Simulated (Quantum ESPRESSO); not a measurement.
# Valence band of 1T-MoS₂ trilayer at several photon energies

1T-MoS₂ trilayer; a = 3.171 Å in the plane. A PBEsol calculation by Quantum ESPRESSO (a plane-wave cutoff of 544 eV and 12 × 12 × 1 k-points). Each shell's density of states is weighted with its atomic cross section and broadened (Gaussian of 0.35 eV, Lorentzian of 0.05 eV growing by 0.03 eV per eV of depth). Atoms further below the surface count less.

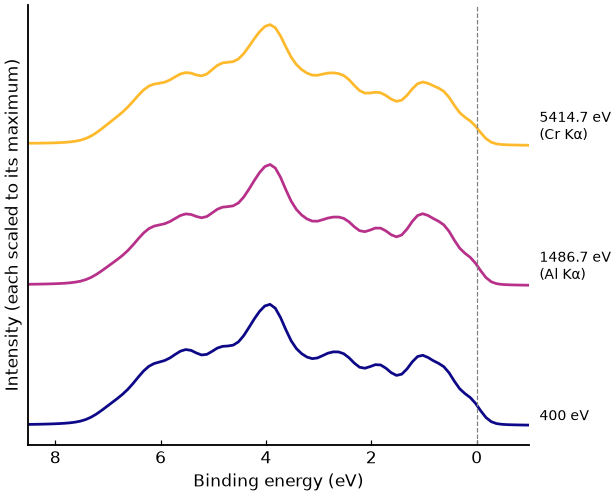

Shares of the plotted intensity:

| photon energy | Mo 4d (%) | S 3p (%) | S 3s (%) |
| --- | --- | --- | --- |
| 400 eV | 54 | 42 | 3 |
| 1486.7 eV (Al Kα) | 60 | 31 | 7 |
| 5414.7 eV (Cr Kα) | 50 | 26 | 18 |

The strongest peak in the plot stays near 3.9 eV at every photon energy. S 3s gives 3 % of the plotted intensity at 400 eV and 18 % at 5414.7 eV. Another strong line lies outside the plot: S 3s at 13.2 eV.

Measured spectra hold satellites and a background too, and their peaks are shifted by self-energy effects. This form is metastable: the sheets' stable form is the 1H one, and the 1T form distorts in a doubled cell.

Wall times in the study that this comes from, which may hold more runs than are used here (PBEsol, MoS2, 9 atoms, k-mesh 12×12×1, cutoff 544.2 eV), all on 8 MPI ranks of Arm Neoverse V1, shared host:

| program | run | wall time |
| --- | --- | --- |
| Quantum ESPRESSO's pw.x | SCF | 75 s |
| Quantum ESPRESSO's projwfc.x | projections | 1.5 s |

Each time is that of one step. Some steps read the files of earlier runs, which need not all be listed here.

[This study's Quantum ESPRESSO runs used version 7.5.]
